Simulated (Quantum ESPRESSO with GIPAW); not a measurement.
# Solid-state NMR of OF2 by GIPAW

Wanted: NMR shieldings for each site of OF2.

Program: Quantum ESPRESSO with GIPAW 8.0dev (patched build). Level of theory: DFT, PBEsol, plane-wave PAW (pslibrary 1.0.0 recipes), scalar-relativistic, GIPAW; a patched development version of the program. Results are calculated unless marked as measured.

## Step 1: The structure

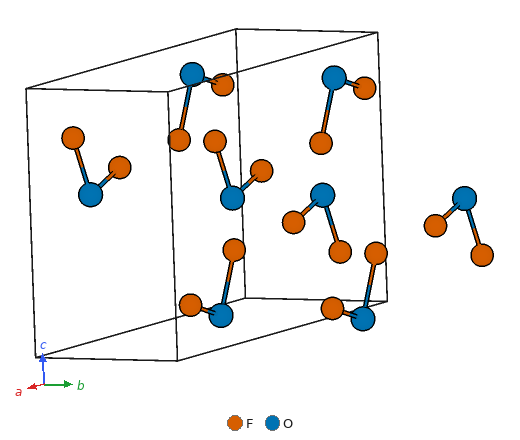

Start, viewed slightly off an axis; fluorine orange, oxygen blue. 1×2×1 cells are drawn.

Coordinates:

```cif
data_structure
_symmetry_space_group_name_H-M 'P 1'
_symmetry_Int_Tables_number 1
_cell_length_a 9.5808
_cell_length_b 3.1498
_cell_length_c 5.4113
_cell_angle_alpha 90.000
_cell_angle_beta 90.000
_cell_angle_gamma 90.000
_cell_volume 163.30
loop_
_atom_site_label
_atom_site_type_symbol
_atom_site_fract_x
_atom_site_fract_y
_atom_site_fract_z
_atom_site_occupancy
F1 F 0.26164 0.75000 0.34827 1
F2 F 0.76164 0.75000 0.15173 1
F3 F 0.73836 0.25000 0.65173 1
F4 F 0.23836 0.25000 0.84827 1
F5 F 0.54666 0.75000 0.30890 1
F6 F 0.04666 0.75000 0.19110 1
F7 F 0.45334 0.25000 0.69110 1
F8 F 0.95334 0.25000 0.80890 1
O9 O 0.11974 0.75000 0.41807 1
O10 O 0.61974 0.75000 0.08193 1
O11 O 0.88026 0.25000 0.58193 1
O12 O 0.38026 0.25000 0.91807 1
```

The cell is a computed entry of the Materials Project; it need not be the form that is stable at ambient conditions.

This structure had its atoms relaxed beforehand (DFT, PBEsol, plane-wave PAW (pslibrary 1.0.0 recipes), Quantum ESPRESSO with GIPAW), starting from the database entry, since shieldings follow bond lengths closely.

## Step 2: Ground state

GIPAW is a response on top of the ground state, so the wavefunctions come first. Their errors pass straight into the induced current, hence the tight threshold. No empty states are asked for: the response is solved without them. The mesh has a spacing of 0.24 Å⁻¹ at most. The PAW files were made with ld1.x from the pslibrary 1.0.0 recipes, with GIPAW reconstruction switched on (the recipe of F slightly mended, as the packaged one fails to give a sound file).

Contents of scf.in:

```
&control
  calculation = 'scf'
  prefix = 'x'
  outdir = './tmp/'
  pseudo_dir = './'
/
&system
  ibrav = 0
  nat = 12
  ntyp = 2
  ecutwfc = 55
  ecutrho = 330
  nbnd = 40
/
&electrons
  conv_thr = 1.0d-10
  mixing_beta = 0.7
  electron_maxstep = 100
/
ATOMIC_SPECIES
  F 18.998 F.pbesol-n-kjpaw_psl.1.0.0-gipaw.UPF
  O 15.999 O.pbesol-n-kjpaw_psl.1.0.0-gipaw.UPF
CELL_PARAMETERS angstrom
  9.58079297 0.00000000 0.00000000
  0.00000000 3.14975327 0.00000000
  0.00000000 0.00000000 5.41134256
ATOMIC_POSITIONS crystal
  F 0.26164477 0.75000000 0.34826722
  F 0.76164477 0.75000000 0.15173278
  F 0.73835523 0.25000000 0.65173278
  F 0.23835523 0.25000000 0.84826722
  F 0.54666022 0.75000000 0.30889909
  F 0.04666022 0.75000000 0.19110091
  F 0.45333978 0.25000000 0.69110091
  F 0.95333978 0.25000000 0.80889909
  O 0.11974442 0.75000000 0.41807397
  O 0.61974442 0.75000000 0.08192603
  O 0.88025558 0.25000000 0.58192603
  O 0.38025558 0.25000000 0.91807397
K_POINTS automatic
  3 9 5 1 1 1
```

Run with:

```sh
mpirun -np 4 pw.x -nk 4 -in scf.in > scf.out
```

The program printed:

```text
using ibrav=0 with symmetry is DISCOURAGED, use correct ibrav instead

     bravais-lattice index     =            0
     lattice parameter (alat)  =      18.1051  a.u.
     unit-cell volume          =    1101.9950 (a.u.)^3
     number of atoms/cell      =           12
     number of atomic types    =            2
     number of electrons       =        80.00
     number of Kohn-Sham states=           40
     kinetic-energy cutoff     =      55.0000  Ry
     charge density cutoff     =     330.0000  Ry
     scf convergence threshold =      1.0E-10
     mixing beta               =       0.7000
     number of iterations used =            8  plain     mixing
     Exchange-correlation= SLA-PW-PSX-PSC
                           (   1   4  10   8   0   0   0)
[...]
F                 7.00    18.99800     F ( 1.00)
     O                 6.00    15.99900     O ( 1.00)

      8 Sym. Ops., with inversion, found ( 6 have fractional translation)
[...]
number of k points=    30
[...]
Dense  grid:   111641 G-vectors     FFT dimensions: ( 108,  36,  60)

     Smooth grid:    60609 G-vectors     FFT dimensions: (  90,  30,  50)

     Check: negative core charge=   -0.000005

     Initial potential from superposition of free atoms
     Starting wfcs are   48 randomized atomic wfcs

     Self-consistent Calculation

     iteration #  1     ecut=    55.00 Ry     beta= 0.70
     Davidson diagonalization with overlap
     ethr =  1.00E-02,  avg # of iterations =  2.0

     total energy              =    -632.53541587 Ry
     estimated scf accuracy    <       1.07690060 Ry

     iteration #  2     ecut=    55.00 Ry     beta= 0.70
     Davidson diagonalization with overlap
     ethr =  1.35E-03,  avg # of iterations =  6.6

     total energy              =    -632.69810688 Ry
     estimated scf accuracy    <       0.86060733 Ry

     iteration #  3     ecut=    55.00 Ry     beta= 0.70
     Davidson diagonalization with overlap
     ethr =  1.08E-03,  avg # of iterations =  5.4

     total energy              =    -632.91230661 Ry
     estimated scf accuracy    <       0.03460311 Ry

[...]
total energy              =    -632.93384230 Ry
[...]
iteration # 47     ecut=    55.00 Ry     beta= 0.70
     Davidson diagonalization with overlap
     ethr =  1.86E-13,  avg # of iterations =  5.3

     total energy              =    -632.93384230 Ry
     estimated scf accuracy    <          2.3E-10 Ry

     iteration # 48     ecut=    55.00 Ry     beta= 0.70
     Davidson diagonalization with overlap
     ethr =  1.86E-13,  avg # of iterations =  3.5

     End of self-consistent calculation
     [one-electron energies left out]

!    total energy              =    -632.93384230 Ry
     total all-electron energy =     -2191.807092 Ry
     estimated scf accuracy    <          8.7E-11 Ry

     The total energy is the sum of the following terms:
     one-electron contribution =    -313.08787670 Ry
     hartree contribution      =     194.31173059 Ry
     xc contribution           =    -102.49563464 Ry
     ewald contribution        =    -289.03839931 Ry
     one-center paw contrib.   =    -122.62366224 Ry

     convergence has been achieved in  48 iterations
[...]
JOB DONE.
```

Run time: 4.1 min. Hardware: 4 MPI ranks of Arm Neoverse V1, shared host; peak memory 0.7 GiB; 16 min of CPU time.

It converged in 48 cycles to an estimated accuracy of 9e-11 Ry, on 30 irreducible k-points.

## Step 3: Shieldings

A uniform field breaks periodicity, so gipaw.x applies it as a wave of small q and takes the limit. It solves for the first-order states, builds the induced current and gets the field at each nucleus by Biot–Savart; the PAW spheres add what the smooth waves miss near the nuclei. pawproj makes the reconstruction use the PAW data sets' own projectors.

Contents of nmr.in:

```
&inputgipaw
  job = 'nmr'
  prefix = 'x'
  tmp_dir = './tmp/'
  restart_mode = 'from_scratch'
  verbosity = 'low'
  q_gipaw = 0.01
  spline_ps = .true.
  conv_threshold = 1.0d-11
  use_nmr_macroscopic_shape = .false.
  pawproj(1) = .true.
  pawproj(2) = .true.
/
```

Run with:

```sh
mpirun -np 4 gipaw.x -in nmr.in > nmr.out
```

The program printed:

```text
[banner, memory and clock lines left out]
[a note of our patched build left out]

     Parallelizing q-star over 1 images

     IMPORTANT: XC functional enforced from input :
     Exchange-correlation= PBESOL
                           (   1   4  10   8   0   0   0)
     Any further DFT definition will be discarded
     Please, verify this is what you really want

     Check: negative core charge=   -0.000005
[...]
alpha_pv=     53.2264 eV

     spline_ps is .false., expect some extrapolation errors

     q-space interpolation up to    66.00 Rydberg

     GIPAW job: nmr
     NMR macroscopic correction: no
[...]
Computing the magnetic susceptibility     isolve=0    ethr=  0.1000E-10
     Starting from scratch
     k-point #    1 of    30      pool #  1    cpu time:       0.7
[...]
End of magnetic susceptibility calculation

     f-sum rule (1st term):
           -68.5776          0.0000          0.0000
             0.0000        -67.4088          0.0000
             0.0000          0.0000        -68.3268

     f-sum rule (2nd term):
            -3.0426          0.0000          0.0000
             0.0000         -4.2171          0.0000
             0.0000          0.0000         -3.2949

     f-sum rule (should be   -71.6032):
           -71.6202          0.0000          0.0000
             0.0000        -71.6259          0.0000
             0.0000          0.0000        -71.6216

[... susceptibilities left out ...]
     Contributions to the NMR chemical shifts: -------------------------------

     Macroscopic shape contribution in ppm:                    0.00
             0.0000          0.0000          0.0000
             0.0000          0.0000          0.0000
             0.0000          0.0000          0.0000

     Core contribution in ppm:

     Atom  1  F   pos: (  0.261645  0.246568  0.196705)  core sigma:         305.83
     Atom  2  F   pos: (  0.761645  0.246568  0.085700)  core sigma:         305.83
     Atom  3  F   pos: (  0.738355  0.082189  0.368106)  core sigma:         305.83
     Atom  4  F   pos: (  0.238355  0.082189  0.479111)  core sigma:         305.83
     Atom  5  F   pos: (  0.546660  0.246568  0.174470)  core sigma:         305.83
     Atom  6  F   pos: (  0.046660  0.246568  0.107936)  core sigma:         305.83
     Atom  7  F   pos: (  0.453340  0.082189  0.390342)  core sigma:         305.83
     Atom  8  F   pos: (  0.953340  0.082189  0.456876)  core sigma:         305.83
     Atom  9  O   pos: (  0.119744  0.246568  0.236133)  core sigma:         270.50
     Atom 10  O   pos: (  0.619744  0.246568  0.046273)  core sigma:         270.50
     Atom 11  O   pos: (  0.880256  0.082189  0.328679)  core sigma:         270.50
     Atom 12  O   pos: (  0.380256  0.082189  0.518539)  core sigma:         270.50

     Bare contribution in ppm:

     Atom  1  F   pos: (  0.261645  0.246568  0.196705)  bare sigma:          14.27
[...]
Atom  2  F   pos: (  0.761645  0.246568  0.085700)  bare sigma:          14.27
[...]
Atom  3  F   pos: (  0.738355  0.082189  0.368106)  bare sigma:          14.27
[...]
Atom  4  F   pos: (  0.238355  0.082189  0.479111)  bare sigma:          14.27
[...]
Atom  5  F   pos: (  0.546660  0.246568  0.174470)  bare sigma:          14.65
[...]
Atom  6  F   pos: (  0.046660  0.246568  0.107936)  bare sigma:          14.65
[...]
Atom  7  F   pos: (  0.453340  0.082189  0.390342)  bare sigma:          14.65
[...]
Atom  8  F   pos: (  0.953340  0.082189  0.456876)  bare sigma:          14.65
[...]
Atom  9  O   pos: (  0.119744  0.246568  0.236133)  bare sigma:        -196.41
[...]
Atom 10  O   pos: (  0.619744  0.246568  0.046273)  bare sigma:        -196.41
[...]
Atom 11  O   pos: (  0.880256  0.082189  0.328679)  bare sigma:        -196.41
[...]
Atom 12  O   pos: (  0.380256  0.082189  0.518539)  bare sigma:        -196.41
[...]
Diamagnetic contribution in ppm:

     Atom  1  F   pos: (  0.261645  0.246568  0.196705)  dia sigma:          41.40
[...]
Atom  2  F   pos: (  0.761645  0.246568  0.085700)  dia sigma:          41.40
[...]
Atom  3  F   pos: (  0.738355  0.082189  0.368106)  dia sigma:          41.40
[...]
Atom  4  F   pos: (  0.238355  0.082189  0.479111)  dia sigma:          41.40
[...]
Atom  5  F   pos: (  0.546660  0.246568  0.174470)  dia sigma:          41.40
[...]
Atom  6  F   pos: (  0.046660  0.246568  0.107936)  dia sigma:          41.40
[...]
Atom  7  F   pos: (  0.453340  0.082189  0.390342)  dia sigma:          41.40
[...]
Atom  8  F   pos: (  0.953340  0.082189  0.456876)  dia sigma:          41.40
[...]
Atom  9  O   pos: (  0.119744  0.246568  0.236133)  dia sigma:          14.69
[...]
Atom 10  O   pos: (  0.619744  0.246568  0.046273)  dia sigma:          14.69
[...]
Atom 11  O   pos: (  0.880256  0.082189  0.328679)  dia sigma:          14.69
[...]
Atom 12  O   pos: (  0.380256  0.082189  0.518539)  dia sigma:          14.69
[...]
Paramagnetic contribution in ppm:

     Atom  1  F   pos: (  0.261645  0.246568  0.196705)  para sigma:         -72.24
[...]
Atom  2  F   pos: (  0.761645  0.246568  0.085700)  para sigma:         -72.24
[...]
Atom  3  F   pos: (  0.738355  0.082189  0.368106)  para sigma:         -72.24
[...]
Atom  4  F   pos: (  0.238355  0.082189  0.479111)  para sigma:         -72.24
[...]
Atom  5  F   pos: (  0.546660  0.246568  0.174470)  para sigma:         -68.87
[...]
Atom  6  F   pos: (  0.046660  0.246568  0.107936)  para sigma:         -68.87
[...]
Atom  7  F   pos: (  0.453340  0.082189  0.390342)  para sigma:         -68.87
[...]
Atom  8  F   pos: (  0.953340  0.082189  0.456876)  para sigma:         -68.87
[...]
Atom  9  O   pos: (  0.119744  0.246568  0.236133)  para sigma:        -486.18
[...]
Atom 10  O   pos: (  0.619744  0.246568  0.046273)  para sigma:        -486.18
[...]
Atom 11  O   pos: (  0.880256  0.082189  0.328679)  para sigma:        -486.18
[...]
Atom 12  O   pos: (  0.380256  0.082189  0.518539)  para sigma:        -486.18
[...]
Paramagnetic US occ-occ contribution in ppm:

     Atom  1  F   pos: (  0.261645  0.246568  0.196705)  para_oo sigma:           1.81
[...]
Atom  2  F   pos: (  0.761645  0.246568  0.085700)  para_oo sigma:           1.81
[...]
Atom  3  F   pos: (  0.738355  0.082189  0.368106)  para_oo sigma:           1.81
[...]
Atom  4  F   pos: (  0.238355  0.082189  0.479111)  para_oo sigma:           1.81
[...]
Atom  5  F   pos: (  0.546660  0.246568  0.174470)  para_oo sigma:           1.76
[...]
Atom  6  F   pos: (  0.046660  0.246568  0.107936)  para_oo sigma:           1.76
[...]
Atom  7  F   pos: (  0.453340  0.082189  0.390342)  para_oo sigma:           1.76
[...]
Atom  8  F   pos: (  0.953340  0.082189  0.456876)  para_oo sigma:           1.76
[...]
Atom  9  O   pos: (  0.119744  0.246568  0.236133)  para_oo sigma:           0.40
[...]
Atom 10  O   pos: (  0.619744  0.246568  0.046273)  para_oo sigma:           0.40
[...]
Atom 11  O   pos: (  0.880256  0.082189  0.328679)  para_oo sigma:           0.40
[...]
Atom 12  O   pos: (  0.380256  0.082189  0.518539)  para_oo sigma:           0.40
[...]
Paramagnetic US L_R Q_R contribution in ppm:

     Atom  1  F   pos: (  0.261645  0.246568  0.196705)  para_lq sigma:        -412.03
[...]
Atom  2  F   pos: (  0.761645  0.246568  0.085700)  para_lq sigma:        -412.03
[...]
Atom  3  F   pos: (  0.738355  0.082189  0.368106)  para_lq sigma:        -412.03
[...]
Atom  4  F   pos: (  0.238355  0.082189  0.479111)  para_lq sigma:        -412.03
[...]
Atom  5  F   pos: (  0.546660  0.246568  0.174470)  para_lq sigma:        -411.78
[...]
Atom  6  F   pos: (  0.046660  0.246568  0.107936)  para_lq sigma:        -411.78
[...]
Atom  7  F   pos: (  0.453340  0.082189  0.390342)  para_lq sigma:        -411.78
[...]
Atom  8  F   pos: (  0.953340  0.082189  0.456876)  para_lq sigma:        -411.78
[...]
Atom  9  O   pos: (  0.119744  0.246568  0.236133)  para_lq sigma:        -285.41
[...]
Atom 10  O   pos: (  0.619744  0.246568  0.046273)  para_lq sigma:        -285.41
[...]
Atom 11  O   pos: (  0.880256  0.082189  0.328679)  para_lq sigma:        -285.41
[...]
Atom 12  O   pos: (  0.380256  0.082189  0.518539)  para_lq sigma:        -285.41
[...]
Total NMR chemical shifts in ppm: ---------------------------------------
     (adopting the Simpson convention for anisotropy and asymmetry)-----------

     Atom  1  F   pos: (  0.261645  0.246568  0.196705)  Total sigma:        -120.97
           222.7091          0.0000        190.9620
            -0.0000       -583.9262          0.0000
             3.7538          0.0000         -1.6905

     F       1    anisotropy:   -694.44    eta:    0.6417
[...]
Atom  2  F   pos: (  0.761645  0.246568  0.085700)  Total sigma:        -120.97
[... its tensor is left out ...]
     Atom  3  F   pos: (  0.738355  0.082189  0.368106)  Total sigma:        -120.97
[... its tensor is left out ...]
     Atom  4  F   pos: (  0.238355  0.082189  0.479111)  Total sigma:        -120.97
[... its tensor is left out ...]
     Atom  5  F   pos: (  0.546660  0.246568  0.174470)  Total sigma:        -117.02
           216.1822         -0.0000        -21.7668
             0.0000       -587.5026          0.0000
          -205.4083         -0.0000         20.2608

     F       5    anisotropy:   -705.72    eta:    0.6376
[...]
Atom  6  F   pos: (  0.046660  0.246568  0.107936)  Total sigma:        -117.02
[... its tensor is left out ...]
     Atom  7  F   pos: (  0.453340  0.082189  0.390342)  Total sigma:        -117.02
[... its tensor is left out ...]
     Atom  8  F   pos: (  0.953340  0.082189  0.456876)  Total sigma:        -117.02
[... its tensor is left out ...]
     Atom  9  O   pos: (  0.119744  0.246568  0.236133)  Total sigma:        -682.40
          -795.6048          0.0000        -13.3238
            -0.0000       -513.0566          0.0000
            -8.9863         -0.0000       -738.5506

     O       9    anisotropy:    254.02    eta:    0.3617
[...]
Atom 10  O   pos: (  0.619744  0.246568  0.046273)  Total sigma:        -682.40
[... its tensor is left out ...]
     Atom 11  O   pos: (  0.880256  0.082189  0.328679)  Total sigma:        -682.40
[... its tensor is left out ...]
     Atom 12  O   pos: (  0.380256  0.082189  0.518539)  Total sigma:        -682.40
[... its tensor is left out ...]
```

The job ended after 30 min (4 MPI ranks; peak memory 0.49 GiB; 2 h of CPU time).

The f-sum rule is met to 0.023 of 71.6 (0.03 %). Converged shieldings require that this miss be small, but a small miss does not prove them.

From the symmetric part of each tensor, with principal values σ11 ≤ σ22 ≤ σ33: σ_iso is their mean, the span is σ33 − σ11 and the skew 3(σ_iso − σ22)/span. (gipaw.x prints an anisotropy in another convention.)

```csv
site,atom no.,atoms in cell,σ_iso (ppm),span (ppm),skew
F(1),1,4,-121.0,843.0,-0.30
F(2),5,4,-117.0,855.7,-0.30
O,9,4,-682.4,284.7,0.57
```

The macroscopic shape term is switched off. For a spherical sample the valence susceptibility of this run would add about 4 ppm to every site, a rough estimate, since the susceptibility converges slowly and lacks part of the PAW terms. Differences within the crystal don't depend on it, but shieldings of different compounds can't be compared to better than a few ppm without it.

In this run the largest span is that of F(2) (site symmetry m), with principal values -587.5, -31.8 and 268.2 ppm.

How the isotropic values are made up (ppm). The core part is that of the free atom's core; bare is the current of the smooth valence states; the last two are what the PAW spheres add to the diamagnetic and the paramagnetic current:

```csv
site,core,bare,"reconstruction, dia","reconstruction, para"
F(1),305.8,14.3,41.4,-482.5
F(2),305.8,14.6,41.4,-478.9
O,270.5,-196.4,14.7,-771.2
```

17O also has a quadrupolar coupling here. It is not given: on PAW files the efg job of this gipaw.x leaves out the augmentation charge of neighbouring atoms and can miss by tens of per cent.

## Step 4: Sites, surroundings and shifts

Covalently bonded atoms count as neighbours within 1.18 times the sum of their radii. Otherwise a cation's neighbours lie within 1.2 times its shortest bond (1.3 for large cations, each anion's radius taken off where they differ), and an anion's are the cations that count it.

```csv
site,atom no.,atoms in cell,surroundings,bonds (Å),σ_iso (ppm)
F(1),1,4,bound to O,1.411,-121.0
F(2),5,4,bound to O,1.414,-117.0
O,9,4,bound to F2,1.412,-682.4
```

The 2 F sites spread over 3.9 ppm in shielding, from F(1) (least shielded) to F(2).

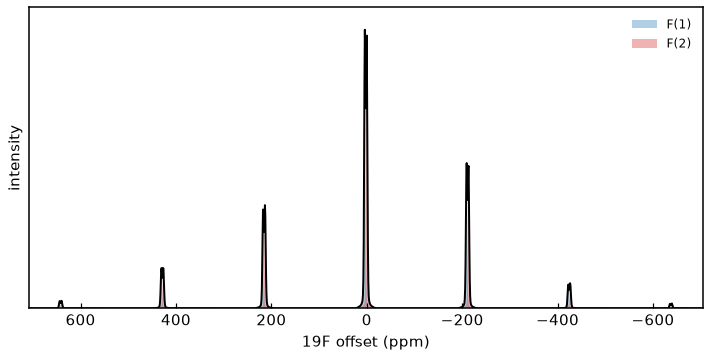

Simulated spectrum: 19F MAS at 100 kHz, 11.7 T (468.9 MHz), lines broadened by 3.2 ppm; the axis counts ppm from the isotropic position of F(2), as −Δσ; rigid lattice, with dipolar and J couplings left out. Lines over 1.5 % of the strongest (ppm: area): 643.7: 0.03, 639.8: 0.03, 430.5: 0.15, 426.5: 0.15, 217.2: 0.38, 213.3: 0.38, 3.9: 1.00, 0.0: 0.98, -209.3: 0.53, -213.3: 0.54, -422.6: 0.09, -426.5: 0.09, -635.8: 0.02, -639.8: 0.02. Spinning sidebands lie 213.3 ppm apart.

At this broadening the 2 isotropic lines are resolved; in a real sample the residual dipolar coupling among these abundant spins may hide that.

## Step 5: Cost against result

Each row names what was changed: another mesh tests the sampling of the zone.

Changes of σ_iso (ppm) against the run above (PBEsol, cutoffs 55 and 330 Ry, mesh 3×9×5, 2.3 h). Times are CPU times of pw.x and gipaw.x together, on 4 MPI ranks of Arm Neoverse V1, shared host; on a shared host they are rough.

```csv
run,CPU time,f-sum miss,F(1),F(2),O
mesh 2×6×4 (coarse on purpose),30 min,0.023,+0.0,+0.0,+0.0
```

## Step 6: Outcome

```yaml
19f_shielding_without_shape_term: -121.0, -117.0 ppm
17o_shielding_without_shape_term: -682.4 ppm
```

In words: 19F has 2 sites, in the ratio 1:1: F(1) (bound to O) at a shielding of -121.0 and F(2) (bound to O) at a shielding of -117.0 ppm, shape term left out. A shift needs a reference, δ = σ_ref − σ, fixed on measured compounds; for 19F of this kind at this level too few were at hand, or they scattered too widely about a line, so none is given. A finer mesh and a higher cutoff were not carried through on these files. The cheaper run with mesh 2×6×4 takes about 20 % of the time and is off by 0.016 ppm on F(1), and by 0.027 ppm at most. This build of gipaw.x prints that it is not audited and that its numbers are no references by themselves. It also reports spline_ps as false although the input sets it; why was not traced.

[Banner, clock, file and message-heading lines were taken out of the pw.x and gipaw.x logs.]

[Logs are printed without paths, hosts, clocks, repeated set-up lines and the standing remarks that a program may print on its own settings, such as how far it seeks lower states.]

[Hosts, paths, dates, database ids (printed as entryN), source tags and the programs' standing remarks are cut or masked in the printed files.]

[Where no reference line passes its bar on scatter, no shift is given, so a measured shift of this compound may stand uncompared.]
